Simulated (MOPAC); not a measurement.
# SiI4 (SMILES I[Si](I)(I)I): AM1

What is the adiabatic ionisation energy of SiI4 at AM1? 

Program for the calculation: MOPAC 23.2.5.

2 further runs of the same task are left out: 2 set aside as unsound or not needed.

**Experimental background.**

From NIST-JANAF tables, for the gas at 298.15 K: heat of formation -26.4 kcal/mol.

How close the calculation comes is told below.

## (1) The molecule

SiI4: 5 atoms, total charge 0, spin state singlet. As SMILES, `I[Si](I)(I)I`. All atoms were displaced at random from a relaxed shape. The run starts from this shape.

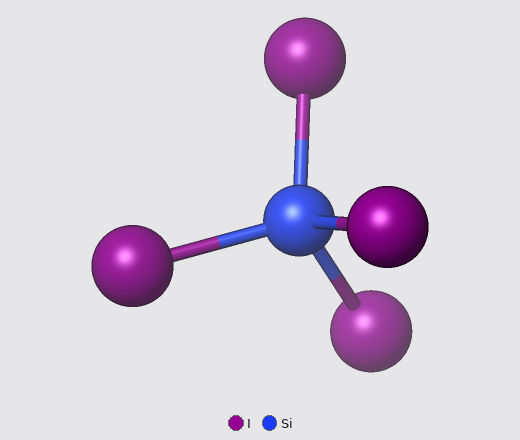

The structure, seen from a chosen angle (iodine purple, silicon blue).

## (2) A structure relaxation at AM1

Contents of run.mop:

```
ef disp gnorm=0.05 bonds cycles=300 precise am1 aux(precision=6) threads=1
I4Si optimise

I     -1.190429     0.028986     2.173297
Si    -0.007441     0.005986    -0.006106
I      2.081007    -1.297496     0.223956
I     -1.437472    -1.043901    -1.720668
I      0.537429     2.312766    -0.673213
```

Run with:

```
$ mopac run.mop
```

run.out:

```text
MOPAC v23.2.5
AM1 CALCULATION RESULTS

 *  AM1        - The AM1 Hamiltonian to be used
 *  PRECISE    - TIGHTER CRITERIA TO BE USED
 *  EF         - USE EF ROUTINE FOR MINIMUM SEARCH
 *  THREADS=1  - MULTI-THREADING NOT USED
 *  CYCLES=    - DO A MAXIMUM OF 300 STEPS
 *  GNORM      - EXIT WHEN GRADIENT NORM DROPS BELOW 0.050
 *  AUX        - OUTPUT AUXILIARY INFORMATION
 *  DISP       - PRINT DISPERSION AND HYDROGEN BOND ENERGIES
 *  BONDS      - FINAL BOND-ORDER MATRIX TO BE PRINTED
ef disp gnorm=0.05 bonds cycles=300 precise am1 aux(precision=6) threads=1
 I4Si optimise

   ATOM   CHEMICAL          X               Y               Z
  NUMBER   SYMBOL      (ANGSTROMS)     (ANGSTROMS)     (ANGSTROMS)

     1       I         -1.19042900  *   0.02898600  *   2.17329700  *
     2      Si         -0.00744100  *   0.00598600  *  -0.00610600  *
     3       I          2.08100700  *  -1.29749600  *   0.22395600  *
     4       I         -1.43747200  *  -1.04390100  *  -1.72066800  *
     5       I          0.53742900  *   2.31276600  *  -0.67321300  *

          CARTESIAN COORDINATES

    NO.       ATOM           X           Y           Z

     1         I         -1.1904      0.0290      2.1733
     2        Si         -0.0074      0.0060     -0.0061
     3         I          2.0810     -1.2975      0.2240
     4         I         -1.4375     -1.0439     -1.7207
     5         I          0.5374      2.3128     -0.6732

           Empirical Formula: I4 Si  =     5 atoms

      MOLECULAR POINT GROUP   :   C1

      RHF CALCULATION, NO. OF DOUBLY OCCUPIED LEVELS = 16

          Geometry optimization using EF

          DIAGONAL MATRIX USED AS START HESSIAN

 CYCLE:     1 TIME:   0.000 TIME LEFT:  2.00D  GRAD.:    31.183 HEAT:  3.035650
 CYCLE:     2 TIME:   0.004 TIME LEFT:  2.00D  GRAD.:    19.179 HEAT:  1.882827
 CYCLE:     3 TIME:   0.000 TIME LEFT:  2.00D  GRAD.:    13.932 HEAT:  1.759296
 CYCLE:     4 TIME:   0.004 TIME LEFT:  2.00D  GRAD.:     2.713 HEAT:  1.604190
 CYCLE:     5 TIME:   0.004 TIME LEFT:  2.00D  GRAD.:     1.046 HEAT:  1.598779
 CYCLE:     6 TIME:   0.000 TIME LEFT:  2.00D  GRAD.:     0.853 HEAT:  1.596959
 CYCLE:     7 TIME:   0.004 TIME LEFT:  2.00D  GRAD.:     0.969 HEAT:  1.588996
 CYCLE:     8 TIME:   0.000 TIME LEFT:  2.00D  GRAD.:     0.437 HEAT:  1.587814
 CYCLE:     9 TIME:   0.004 TIME LEFT:  2.00D  GRAD.:     0.368 HEAT:  1.587443
 CYCLE:    10 TIME:   0.000 TIME LEFT:  2.00D  GRAD.:     0.451 HEAT:  1.586981
 CYCLE:    11 TIME:   0.000 TIME LEFT:  2.00D  GRAD.:     0.554 HEAT:  1.586200
 CYCLE:    12 TIME:   0.004 TIME LEFT:  2.00D  GRAD.:     0.367 HEAT:  1.585521
 CYCLE:    13 TIME:   0.004 TIME LEFT:  2.00D  GRAD.:     0.170 HEAT:  1.585349
 CYCLE:    14 TIME:   0.000 TIME LEFT:  2.00D  GRAD.:     0.107 HEAT:  1.585315
 CYCLE:    15 TIME:   0.004 TIME LEFT:  2.00D  GRAD.:     0.095 HEAT:  1.585286
 CYCLE:    16 TIME:   0.000 TIME LEFT:  2.00D  GRAD.:     0.105 HEAT:  1.585217
 CYCLE:    17 TIME:   0.004 TIME LEFT:  2.00D  GRAD.:     0.093 HEAT:  1.585151
 CYCLE:    18 TIME:   0.000 TIME LEFT:  2.00D  GRAD.:     0.039 HEAT:  1.585142

     GRADIENT =  0.03887 IS LESS THAN CUTOFF =  0.05000

 -------------------------------------------------------------------------------
 ef disp gnorm=0.05 bonds cycles=300 precise am1 aux(precision=6) threads=1
 I4Si optimise

     GEOMETRY OPTIMISED USING EIGENVECTOR FOLLOWING (EF).
     SCF FIELD WAS ACHIEVED

                              AM1 CALCULATION

          FINAL HEAT OF FORMATION =          1.58514 KCAL/MOL =       6.63223 KJ/MOL

          TOTAL ENERGY            =     -34026.21809 KCAL/MOL = ELECTRONIC ENERGY + CORE-CORE REPULSION
          ENERGY OF ATOMS         =      34027.80323 KCAL/MOL
                              SUM =          1.58514 KCAL/MOL
          DISPERSION ENERGY       =          0.00000 KCAL/MOL
                              SUM =          1.58514 KCAL/MOL = FINAL HEAT OF FORMATION

          TOTAL ENERGY            =      -1475.51647 EV
          ELECTRONIC ENERGY       =      -3116.67861 EV
          CORE-CORE REPULSION     =       1641.16214 EV
          COSMO AREA              =        192.72 SQUARE ANGSTROMS
          COSMO VOLUME            =        210.38 CUBIC ANGSTROMS

          GRADIENT NORM           =          0.03887          =       0.01738 PER ATOM
          IONIZATION POTENTIAL    =         10.997040 EV
          HOMO LUMO ENERGIES (EV) =        -10.997 -2.657
          NO. OF FILLED LEVELS    =         16
          MOLECULAR WEIGHT        =        535.7035         POINT GROUP:  Td

          MOLECULAR DIMENSIONS (Angstroms)

            Atom       Atom       Distance
            I     5    I     1     3.95993
            I     3    I     4     3.95976
            I     5    I     3     2.79985

          SCF CALCULATIONS        =         19

          WALL-CLOCK TIME         =      0.043 SECONDS
          COMPUTATION TIME        =      0.040 SECONDS

   ATOM   CHEMICAL          X               Y               Z
  NUMBER   SYMBOL      (ANGSTROMS)     (ANGSTROMS)     (ANGSTROMS)

     1       I         -1.17032938  *   0.02813657  *   2.12528518  *
     2      Si         -0.00290273  *   0.00073875  *   0.00016862  *
     3       I          2.04718998  *  -1.27533696  *   0.22063345  *
     4       I         -1.41491411  *  -1.02287894  *  -1.68456798  *
     5       I          0.52645354  *   2.27290284  *  -0.66093048  *

                             CARTESIAN COORDINATES

   1    I       -1.170329382     0.028136567     2.125285183
   2   Si       -0.002902727     0.000738751     0.000168622
   3    I        2.047189980    -1.275336957     0.220633454
   4    I       -1.414914114    -1.022878943    -1.684567983
   5    I        0.526453539     2.272902840    -0.660930476

           Empirical Formula: I4 Si  =     5 atoms

      MOLECULAR POINT GROUP   :   Td

                  EIGENVALUES
 -32.08156 -30.53408 -30.53389 -30.53374 -15.12278 -14.03956 -14.03943 -14.03932
 -11.64016 -11.64006 -11.21779 -11.21774 -11.21772 -10.99717 -10.99710 -10.99704
  -2.65704  -2.65702  -2.65699  -1.87416

              NET ATOMIC CHARGES AND DIPOLE CONTRIBUTIONS

  ATOM NO.   TYPE          CHARGE      No. of ELECS.   s-Pop       p-Pop
    1          I           0.049525        6.9505     1.98289     4.96758
    2         Si          -0.198086        4.1981     0.97128     3.22681
    3          I           0.049522        6.9505     1.98289     4.96758
    4          I           0.049520        6.9505     1.98289     4.96759
    5          I           0.049519        6.9505     1.98289     4.96759
 DIPOLE           X         Y         Z       TOTAL
 POINT-CHG.    -0.000    -0.000    -0.000     0.000
 HYBRID        -0.000     0.000     0.000     0.000
 SUM           -0.000     0.000     0.000     0.000

          ATOMIC ORBITAL ELECTRON POPULATIONS

     Atom    s        px        py        pz
    1  I   1.98289   1.75560   1.98314   1.22885
    2 Si   0.97128   1.07560   1.07560   1.07560
    3  I   1.98289   1.28119   1.71125   1.97515
    4  I   1.98289   1.65022   1.80825   1.50912
    5  I   1.98289   1.93645   1.12090   1.91023

          BONDING CONTRIBUTION OF EACH M.O.

  0.2067  0.1203  0.1203  0.1203  1.8379  1.3607  1.3607  1.3607  0.0335  0.0335
  0.0335  0.0335  0.0335  0.5307  0.5307  0.5307 -2.0973 -2.0973 -2.0973 -1.9551

            (VALENCIES)   BOND ORDERS

     1  I     (1.066)     2 Si 0.996     5  I 0.024     4  I 0.024     3  I 0.024

     2 Si     (3.982)     1  I 0.996     3  I 0.996     4  I 0.996     5  I 0.996

     3  I     (1.066)     2 Si 0.996     1  I 0.024     4  I 0.024     5  I 0.024

     4  I     (1.066)     2 Si 0.996     1  I 0.024     3  I 0.024     5  I 0.024

     5  I     (1.066)     2 Si 0.996     1  I 0.024     3  I 0.024     4  I 0.024

 *                    *
 * JOB ENDED NORMALLY *
 *                    *

 TOTAL JOB TIME:             0.04 SECONDS

 == MOPAC DONE ==
```

Wall time 0.06 s (1 thread of Arm Neoverse V1, shared host).

Steps, from the record of the run:

```csv
step,energy from the first frame kept (eV),largest force (eV/Å)
0,0.0000,0.7774
1,-0.0500,0.6041
2,-0.0553,0.4578
3,-0.0621,0.0756
4,-0.0623,0.0258
5,-0.0624,0.0218
6,-0.0627,0.0296
7,-0.0628,0.0114
8,-0.0628,0.0100
9,-0.0628,0.0109
10,-0.0629,0.0141
11,-0.0629,0.0105
12,-0.0629,0.0043
13,-0.0629,0.0027
14,-0.0629,0.0023
15,-0.0629,0.0029
16,-0.0629,0.0026
17,-0.0629,0.0011
```

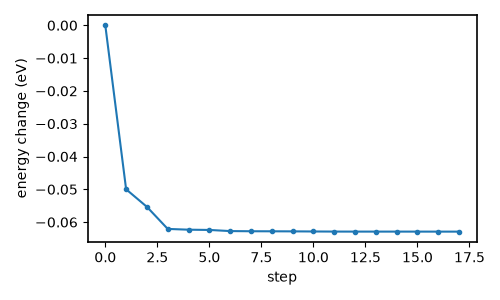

Energy along the run.

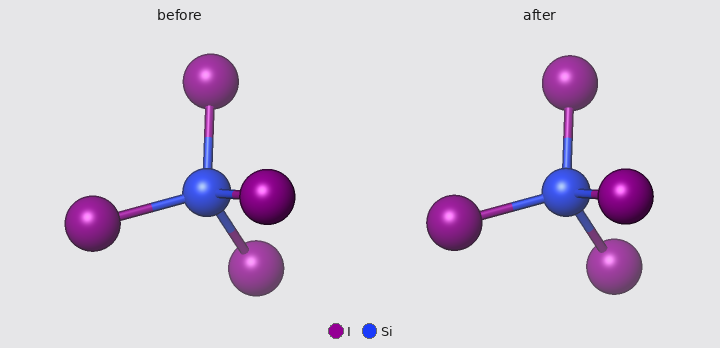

Before and after, at one scale.

After the run. Bond lengths: I1–Si2 2.425 Å, Si2–I3 2.425 Å, Si2–I4 2.425 Å, Si2–I5 2.425 Å. Angles: I1–Si2–I3 109.5°, I1–Si2–I4 109.5°, I1–Si2–I5 109.5°, I3–Si2–I4 109.5°, I3–Si2–I5 109.5°, I4–Si2–I5 109.5°.

## (3) The doublet cation: a geometry optimisation at AM1

Contents of mol.mop:

```
AM1 DISP DOUBLET GNORM=0.05 CHARGE=1 CYCLES=300 THREADS=1 AUX(PRECISION=6)
optimise of I4Si

I -1.170329 1 0.028137 1 2.125285 1
Si -0.002903 1 0.000739 1 0.000169 1
I 2.047190 1 -1.275337 1 0.220633 1
I -1.414914 1 -1.022879 1 -1.684568 1
I 0.526454 1 2.272903 1 -0.660930 1
```

Run with:

```
$ mopac mol.mop
```

mol.out:

```text
MOPAC v23.2.5
AM1 CALCULATION RESULTS

 *  AM1        - The AM1 Hamiltonian to be used
 *  DOUBLET    - SPIN STATE DEFINED AS A DOUBLET
 *
 *
 *
 *                 CHARGE ON SYSTEM = +1
 *
 *
 *
 *  THREADS=1  - MULTI-THREADING NOT USED
 *  CYCLES=    - DO A MAXIMUM OF 300 STEPS
 *  GNORM      - EXIT WHEN GRADIENT NORM DROPS BELOW 0.050
 *  AUX        - OUTPUT AUXILIARY INFORMATION
 *  DISP       - PRINT DISPERSION AND HYDROGEN BOND ENERGIES
AM1 DISP DOUBLET GNORM=0.05 CHARGE=1 CYCLES=300 THREADS=1 AUX(PRECISION=6)
 optimise of I4Si

   ATOM   CHEMICAL          X               Y               Z
  NUMBER   SYMBOL      (ANGSTROMS)     (ANGSTROMS)     (ANGSTROMS)

     1       I         -1.17032900  *   0.02813700  *   2.12528500  *
     2      Si         -0.00290300  *   0.00073900  *   0.00016900  *
     3       I          2.04719000  *  -1.27533700  *   0.22063300  *
     4       I         -1.41491400  *  -1.02287900  *  -1.68456800  *
     5       I          0.52645400  *   2.27290300  *  -0.66093000  *

          CARTESIAN COORDINATES

    NO.       ATOM           X           Y           Z

     1         I         -1.1703      0.0281      2.1253
     2        Si         -0.0029      0.0007      0.0002
     3         I          2.0472     -1.2753      0.2206
     4         I         -1.4149     -1.0229     -1.6846
     5         I          0.5265      2.2729     -0.6609

           Empirical Formula: I4 Si  =     5 atoms

      MOLECULAR POINT GROUP   :   Td

 DOUBLET STATE CALCULATION

          UHF CALCULATION, NO. OF ALPHA ELECTRONS =   16
                           NO. OF BETA  ELECTRONS =   15

          Geometry optimization using EF

          DIAGONAL MATRIX USED AS START HESSIAN

 CYCLE:     1 TIME:   0.023 TIME LEFT:  2.00D  GRAD.:    53.982 HEAT:  231.2480
 CYCLE:     2 TIME:   0.000 TIME LEFT:  2.00D  GRAD.:    26.761 HEAT:  228.6191
 CYCLE:     3 TIME:   0.004 TIME LEFT:  2.00D  GRAD.:    22.866 HEAT:  228.2941
 CYCLE:     4 TIME:   0.000 TIME LEFT:  2.00D  GRAD.:     8.758 HEAT:  227.8536
 CYCLE:     5 TIME:   0.004 TIME LEFT:  2.00D  GRAD.:     7.013 HEAT:  227.7099
 CYCLE:     6 TIME:   0.004 TIME LEFT:  2.00D  GRAD.:     9.002 HEAT:  227.3454
 CYCLE:     7 TIME:   0.000 TIME LEFT:  2.00D  GRAD.:     6.319 HEAT:  227.2203
 CYCLE:     8 TIME:   0.004 TIME LEFT:  2.00D  GRAD.:     1.751 HEAT:  227.1712
 CYCLE:     9 TIME:   0.000 TIME LEFT:  2.00D  GRAD.:     1.079 HEAT:  227.1668
 CYCLE:    10 TIME:   0.000 TIME LEFT:  2.00D  GRAD.:     1.253 HEAT:  227.1618
 CYCLE:    11 TIME:   0.004 TIME LEFT:  2.00D  GRAD.:     1.897 HEAT:  227.1549
 CYCLE:    12 TIME:   0.004 TIME LEFT:  2.00D  GRAD.:     2.139 HEAT:  227.1408
 CYCLE:    13 TIME:   0.000 TIME LEFT:  2.00D  GRAD.:     0.905 HEAT:  227.1350
 CYCLE:    14 TIME:   0.004 TIME LEFT:  2.00D  GRAD.:     0.466 HEAT:  227.1320
 CYCLE:    15 TIME:   0.000 TIME LEFT:  2.00D  GRAD.:     0.433 HEAT:  227.1315
 CYCLE:    16 TIME:   0.004 TIME LEFT:  2.00D  GRAD.:     0.856 HEAT:  227.1292
 CYCLE:    17 TIME:   0.000 TIME LEFT:  2.00D  GRAD.:     0.727 HEAT:  227.1276
 CYCLE:    18 TIME:   0.004 TIME LEFT:  2.00D  GRAD.:     0.622 HEAT:  227.1257
 CYCLE:    19 TIME:   0.000 TIME LEFT:  2.00D  GRAD.:     0.378 HEAT:  227.1230
 CYCLE:    20 TIME:   0.004 TIME LEFT:  2.00D  GRAD.:     0.327 HEAT:  227.1220
 CYCLE:    21 TIME:   0.000 TIME LEFT:  2.00D  GRAD.:     0.324 HEAT:  227.1208
 CYCLE:    22 TIME:   0.008 TIME LEFT:  2.00D  GRAD.:     1.347 HEAT:  227.1242
 CYCLE:    23 TIME:   0.000 TIME LEFT:  2.00D  GRAD.:     1.684 HEAT:  227.1098
 CYCLE:    24 TIME:   0.004 TIME LEFT:  2.00D  GRAD.:     1.731 HEAT:  227.0200
 CYCLE:    25 TIME:   0.004 TIME LEFT:  2.00D  GRAD.:     4.062 HEAT:  226.7924
 CYCLE:    26 TIME:   0.000 TIME LEFT:  2.00D  GRAD.:    10.082 HEAT:  225.8482
 CYCLE:    27 TIME:   0.004 TIME LEFT:  2.00D  GRAD.:    18.465 HEAT:  222.7659
 CYCLE:    28 TIME:   0.004 TIME LEFT:  2.00D  GRAD.:    13.293 HEAT:  218.9887
 CYCLE:    29 TIME:   0.000 TIME LEFT:  2.00D  GRAD.:    19.442 HEAT:  218.7026
 CYCLE:    30 TIME:   0.004 TIME LEFT:  2.00D  GRAD.:    10.722 HEAT:  218.0612
 CYCLE:    31 TIME:   0.000 TIME LEFT:  2.00D  GRAD.:     7.931 HEAT:  217.9181
 CYCLE:    32 TIME:   0.004 TIME LEFT:  2.00D  GRAD.:     2.198 HEAT:  217.7852
 CYCLE:    33 TIME:   0.004 TIME LEFT:  2.00D  GRAD.:     1.891 HEAT:  217.7580
 CYCLE:    34 TIME:   0.000 TIME LEFT:  2.00D  GRAD.:     1.381 HEAT:  217.7443
 CYCLE:    35 TIME:   0.004 TIME LEFT:  2.00D  GRAD.:     1.053 HEAT:  217.7386
 CYCLE:    36 TIME:   0.000 TIME LEFT:  2.00D  GRAD.:     0.929 HEAT:  217.7346
 CYCLE:    37 TIME:   0.004 TIME LEFT:  2.00D  GRAD.:     0.578 HEAT:  217.7271
 CYCLE:    38 TIME:   0.004 TIME LEFT:  2.00D  GRAD.:     0.370 HEAT:  217.7260
 CYCLE:    39 TIME:   0.000 TIME LEFT:  2.00D  GRAD.:     0.313 HEAT:  217.7251
 CYCLE:    40 TIME:   0.004 TIME LEFT:  2.00D  GRAD.:     0.316 HEAT:  217.7240
 CYCLE:    41 TIME:   0.000 TIME LEFT:  2.00D  GRAD.:     0.202 HEAT:  217.7235
 CYCLE:    42 TIME:   0.000 TIME LEFT:  2.00D  GRAD.:     0.119 HEAT:  217.7233
 CYCLE:    43 TIME:   0.004 TIME LEFT:  2.00D  GRAD.:     0.031 HEAT:  217.7232

     GRADIENT =  0.03140 IS LESS THAN CUTOFF =  0.05000

 -------------------------------------------------------------------------------
 AM1 DISP DOUBLET GNORM=0.05 CHARGE=1 CYCLES=300 THREADS=1 AUX(PRECISION=6)
 optimise of I4Si

     GEOMETRY OPTIMISED USING EIGENVECTOR FOLLOWING (EF).
     SCF FIELD WAS ACHIEVED

                              AM1 CALCULATION

          FINAL HEAT OF FORMATION =        217.72321 KCAL/MOL =     910.95389 KJ/MOL

          TOTAL ENERGY            =     -33810.08002 KCAL/MOL = ELECTRONIC ENERGY + CORE-CORE REPULSION
          ENERGY OF ATOMS         =      34027.80323 KCAL/MOL
                              SUM =        217.72321 KCAL/MOL
          DISPERSION ENERGY       =          0.00000 KCAL/MOL
                              SUM =        217.72321 KCAL/MOL = FINAL HEAT OF FORMATION

          TOTAL ENERGY            =      -1466.14383 EV
          ELECTRONIC ENERGY       =      -3139.38956 EV
          CORE-CORE REPULSION     =       1673.24573 EV
          COSMO AREA              =        189.31 SQUARE ANGSTROMS
          COSMO VOLUME            =        205.36 CUBIC ANGSTROMS

          GRADIENT NORM           =          0.03140          =       0.01404 PER ATOM
          IONIZATION POTENTIAL    =         15.238145 EV
          ALPHA SOMO LUMO (EV)    =        -15.532 -8.494
          BETA  SOMO LUMO (EV)    =        -15.238 -8.138
          NO. OF ALPHA ELECTRONS  =         16
          NO. OF BETA  ELECTRONS  =         15
          MOLECULAR WEIGHT        =        535.7035         POINT GROUP:  C2v

          MOLECULAR DIMENSIONS (Angstroms)

            Atom       Atom       Distance
            I     5    I     1     4.15080
            I     3    I     4     3.95758
            I     1    I     3     2.26902

          SCF CALCULATIONS        =         45

          WALL-CLOCK TIME         =      0.125 SECONDS
          COMPUTATION TIME        =      0.122 SECONDS

   ATOM   CHEMICAL          X               Y               Z
  NUMBER   SYMBOL      (ANGSTROMS)     (ANGSTROMS)     (ANGSTROMS)

     1       I         -1.14868005  *  -0.04715342  *   2.34545748  *
     2      Si          0.11965821  *  -0.17241978  *   0.32963229  *
     3       I          2.16930322  *  -1.39114102  *   0.38376889  *
     4       I         -1.21337165  *  -0.37686504  *  -1.79101573  *
     5       I          0.12349201  *   1.89944398  *  -1.09278275  *

                             CARTESIAN COORDINATES

   1    I       -1.148680051    -0.047153420     2.345457481
   2   Si        0.119658208    -0.172419778     0.329632290
   3    I        2.169303216    -1.391141015     0.383768886
   4    I       -1.213371648    -0.376865038    -1.791015732
   5    I        0.123492011     1.899443976    -1.092782749

           Empirical Formula: I4 Si  =     5 atoms

      MOLECULAR POINT GROUP   :   C2v

          ALPHA EIGENVALUES
 -40.75393 -36.16885 -35.95087 -35.67921 -21.10339 -19.67984 -19.06873 -18.64206
 -18.46428 -17.17374 -16.78370 -16.46575 -15.86509 -15.81362 -15.57207 -15.53245
  -8.49436  -8.18735  -7.12935  -6.50427

           BETA EIGENVALUES
 -39.25625 -35.99097 -35.49026 -33.62494 -20.19934 -18.94870 -18.80364 -17.89531
 -17.01497 -16.81939 -16.20899 -15.84230 -15.70877 -15.58211 -15.23814  -8.13778
  -7.98270  -7.46060  -7.10320  -6.81744

              NET ATOMIC CHARGES AND DIPOLE CONTRIBUTIONS

  ATOM NO.   TYPE          CHARGE      No. of ELECS.   s-Pop       p-Pop
    1          I           0.234825        6.7652     1.98760     4.77757
    2         Si          -0.026681        4.0267     0.98423     3.04245
    3          I           0.234770        6.7652     1.98762     4.77761
    4          I           0.278550        6.7215     1.98676     4.73469
    5          I           0.278536        6.7215     1.98676     4.73471
 DIPOLE           X         Y         Z       TOTAL
 POINT-CHG.    -0.274     0.385    -0.729     0.869
 HYBRID        -0.186     0.256    -0.480     0.574
 SUM           -0.460     0.640    -1.209     1.444

          ATOMIC ORBITAL ELECTRON POPULATIONS

     Atom    s        px        py        pz
    1  I   1.98760   1.62572   1.92526   1.22660
    2 Si   0.98423   1.08153   0.93543   1.02549
    3  I   1.98762   1.16009   1.66347   1.95405
    4  I   1.98676   1.76080   1.56144   1.41245
    5  I   1.98676   1.82798   1.40154   1.50519

                    (SZ)    =    0.500000
                    (S**2)  =    1.151464

          ATOMIC ORBITAL SPIN POPULATIONS

    Atom   Total    s     px     py     pz
         Atomic
    1  I  0.0839 -0.005  0.041 -0.041  0.088
    2 Si -0.9205 -0.202 -0.203 -0.295 -0.220
    3  I  0.0844 -0.005  0.119 -0.004 -0.025
    4  I  0.8762  0.001  0.159  0.417  0.299
    5  I  0.8760  0.001  0.155  0.425  0.295

 *                    *
 * JOB ENDED NORMALLY *
 *                    *

 TOTAL JOB TIME:             0.12 SECONDS

 == MOPAC DONE ==
```

Run time: 0.14 s. Hardware: 1 thread of Arm Neoverse V1, shared host.

Steps, from the record of the run:

```csv
step,energy from the first frame kept (eV),largest force (eV/Å)
0,0.0000,1.8585
2,-0.1281,0.6918
4,-0.1534,0.1722
6,-0.1747,0.2125
8,-0.1770,0.0262
10,-0.1775,0.0516
12,-0.1784,0.0293
14,-0.1785,0.0127
16,-0.1787,0.0190
18,-0.1789,0.0091
20,-0.1790,0.0082
22,-0.1794,0.0446
24,-0.1932,0.0996
26,-0.3678,0.5101
28,-0.5440,0.6698
30,-0.5780,0.2113
32,-0.5850,0.0674
34,-0.5858,0.0303
36,-0.5863,0.0158
38,-0.5864,0.0081
40,-0.5865,0.0070
42,-0.5865,0.0008
```

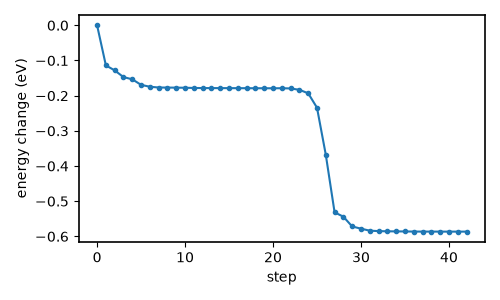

Energy along the run.

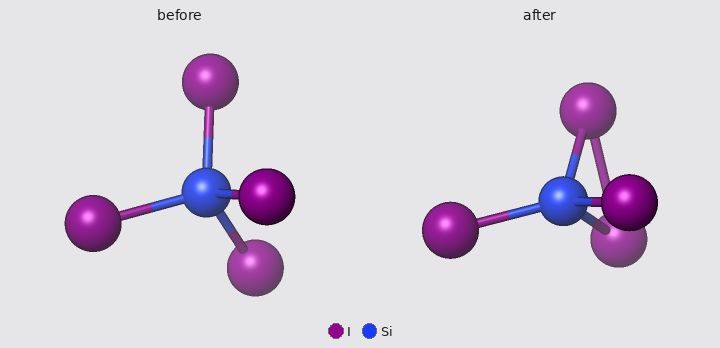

Before and after, at one scale.

After the run. Bond lengths: I1–Si2 2.385 Å, Si2–I3 2.385 Å, Si2–I4 2.513 Å, Si2–I5 2.513 Å, I4–I5 2.731 Å. Angles: I1–Si2–I3 117.7°, I1–Si2–I4 115.8°, I1–Si2–I5 115.8°, I3–Si2–I4 115.7°, I3–Si2–I5 115.6°, I4–Si2–I5 65.8°, Si2–I4–I5 57.1°, Si2–I5–I4 57.1°.

## (4) Outcome

Level: AM1.

| quantity | value |
| --- | --- |
| run 1, AM1: total energy at the end | -54.22423 Eh |
| run 1, AM1: dipole moment | 0.00 D |
| run 1, AM1: HOMO energy | -11.00 eV |
| run 1, AM1: LUMO energy | -2.66 eV |
| run 1, AM1: HOMO–LUMO gap | 8.34 eV |
| run 1, AM1: heat of formation | 1.6 kcal/mol |
| doublet cation: total energy at the end | -53.87979 Eh |
| doublet cation: HOMO energy (over α and β) | -15.24 eV |
| doublet cation: LUMO energy (over α and β) | -8.49 eV |
| doublet cation: heat of formation | 217.7 kcal/mol |
| doublet cation: ⟨S²⟩ | 1.151 |
| adiabatic ionisation energy (to the doublet cation, no zero-point term) | 9.373 eV |

**Reading.** The adiabatic ionisation energy (to the doublet cation, no zero-point term) is 9.37 eV (216 kcal/mol). The optimisation (run 1, AM1) took 17 steps and changed the energy by -0.063 eV. The measured heat of formation at 298 K is -26.4 kcal/mol (NIST-JANAF tables); the method is off by +28.0 kcal/mol. ⟨S²⟩ (doublet cation) is 1.15 where a pure doublet has 0.75: the reference is spin-contaminated. The optimisation (doublet cation) took 42 steps and changed the energy by -0.586 eV. Bonds broke or formed on the way.
